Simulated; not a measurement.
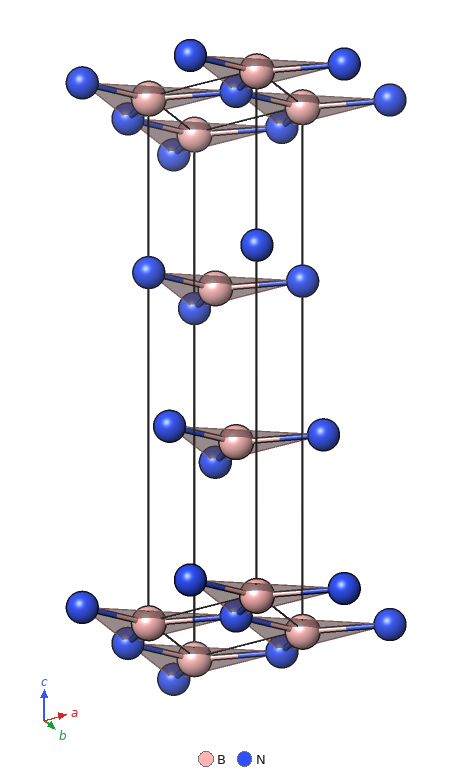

View from a general direction, drawn as a polyhedral model. Lines trace the edges of the conventional unit cell. Some atoms of the next cells are drawn as well. Cell: a = 2.473 Å, b = 2.473 Å, c = 8.451 Å, α = 90.00°, β = 90.00°, γ = 120.00°.

Describe the arrangement of the atoms.

Chemical formula BN. Space group: R3m (No. 160). Lattice: rhombohedral (trigonal R). Cell content: 3 B, 3 N, that is 3 formula units. The polyhedra are BN3 triangles; they share corners. B bonds to three N in a trigonal planar arrangement at about 1.4 Å. N is coordinated by three B in a trigonal planar arrangement at about 1.4 Å. The bonds build BN layers parallel to (001).

The initial geometry was a structure listed in the Materials Project. It was relaxed with the program, DFT LDA, scalar-relativistic, plane waves, PAW under a constraint or pressure on the cell, so some stress remains.

At this level of theory the cell isn't at rest (compressed, at 9 GPa), so its distances can differ from those at equilibrium, the more so the softer the solid.

Time and hardware: the LDA cell relaxation behind this (2 atoms in its input) took 3.5 min on one thread of AMD EPYC (Zen 3), with a peak memory of 0.41 GiB. Command: `dft run input.yaml --threads 1 --pin off --max-ram 3072MiB --backend cpu --events-out ev --progress --plain --runs-dir out`. The host was shared, and the program was a development build.
